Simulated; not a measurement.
MgO

Input file:

```
crystal:
  lattice:
    - [2.9121485676, 0.0, 0.0]
    - [0.0, 2.9121485676, 0.0]
    - [0.0, 0.0, 4.21]
  atoms:
    - { symbol: Mg, position: [0.0, 0.0, 0.0] }
    - { symbol: Mg, position: [0.5, 0.5, 0.5] }
    - { symbol: O, position: [0.5, 0.5, 0.0] }
    - { symbol: O, position: [0.0, 0.0, 0.5] }
scf:
  occupations: { method: fixed }
output:
  forces: true
  stress: true
  eigenvalues: true
  write_density: true
  write_potential: true
  elf: true
  volumetric_format: npy
hamiltonian:
  xc: lda
basis:
  ecutwfc: 700
kpoints:
  mp_grid: { grid: [10, 10, 8] }
relax:
  f_tol: 0.003
  max_steps: 60
  cell: { stress_tol: 0.05, fix: [a, b, angles] }
```

Command:

```sh
dft run input.yaml --threads 8 --pin off --max-ram 16384MiB --backend cpu --events-out ev --progress --plain --runs-dir out
```

Below, planes, directions and counts refer to the conventional cell (a = 2.91 Å, b = 2.91 Å, c = 4.18 Å, α = 90.00°, β = 90.00°, γ = 90.00°).

The fields are those of the run's last geometry, not of the input's.

Space group I4/mmm; computed pressure about 3 GPa in this cell.

Theory: DFT LDA, scalar-relativistic, plane waves, PAW.

In a PAW calculation such maps are meaningful between the atoms, not at the nuclei.

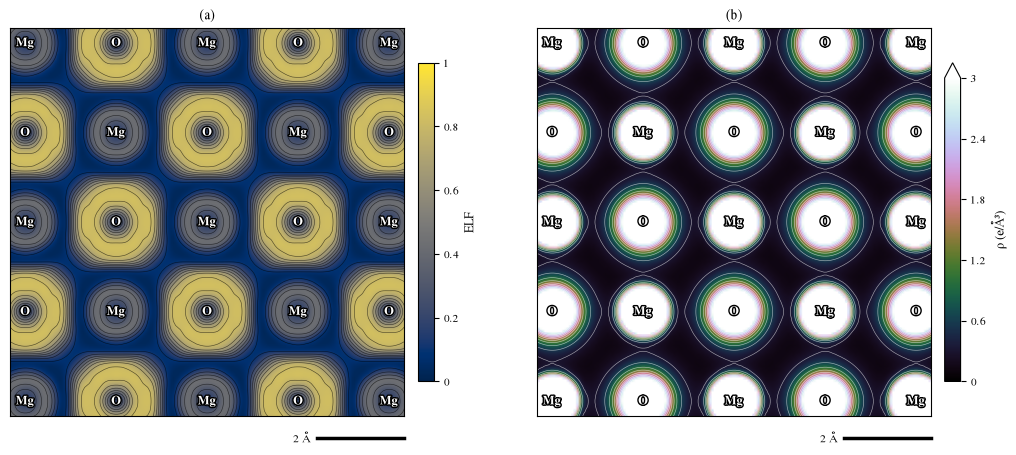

Figure 1. (a) ELF; (b) valence pseudo-density on the (110) plane of the conventional cell.

> Read the bonding off the picture.

The plane passes through Mg and O nuclei.
Mg–O (2.06 Å): ρ at the midpoint is about 0.37 e/Å³; the ELF peaks at about 0.85 in the valence shell of O, 0.6 Å from its nucleus, and is about 0.35 at the midpoint; a closed-shell, largely ionic contact.
Between the atoms the lowest density in this plane is 0.13 e/Å³.

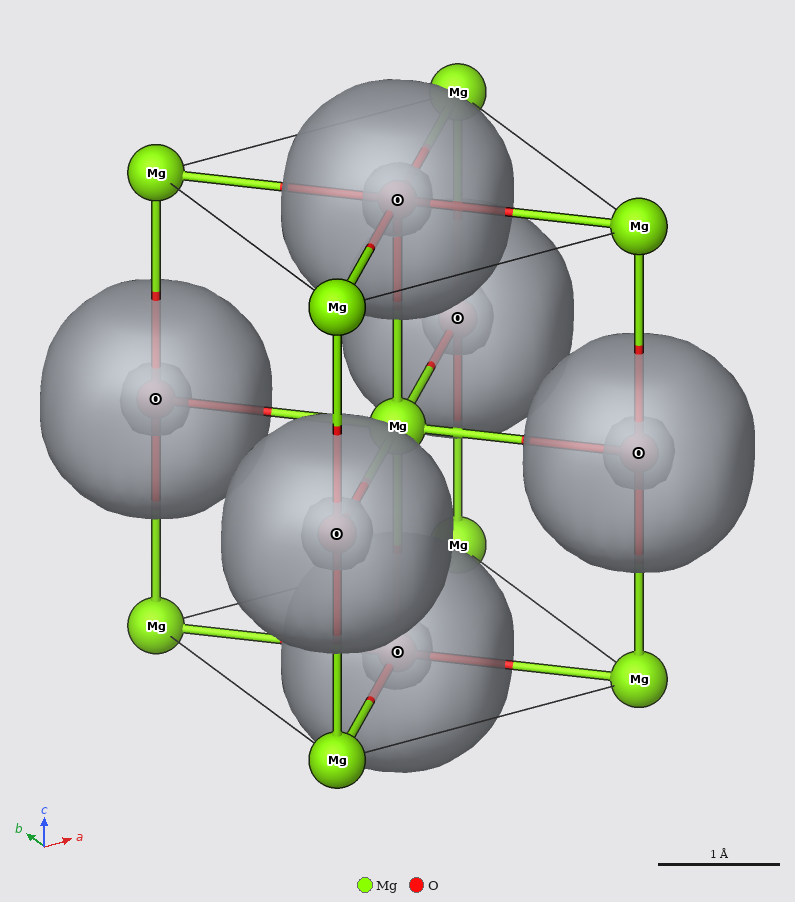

Figure 2. Isosurface of the ELF at 0.6 (grey), seen at an oblique angle. Only the valence region is drawn (cores and ρ < 0.01 e/Å³ removed). Sticks mark near contacts.

> Describe the localisation domains.

The surface consists of two regions wrapped around O (the valence shell of each), counted in one cell of 4 atoms. Any copies at cell faces, edges or corners count once.

> Does the calculation give a band gap?

It is gapped, with a Kohn–Sham gap of 5.2 eV on the k-point mesh, an upper bound to the gap of this method.

The LDA cell relaxation behind this (4 atoms in its input) took 2.3 s of wall time on 8 threads of AMD EPYC 9R45 (Zen 5), with a peak memory of 0.55 GiB. The host was shared with other jobs. The program was a development build.
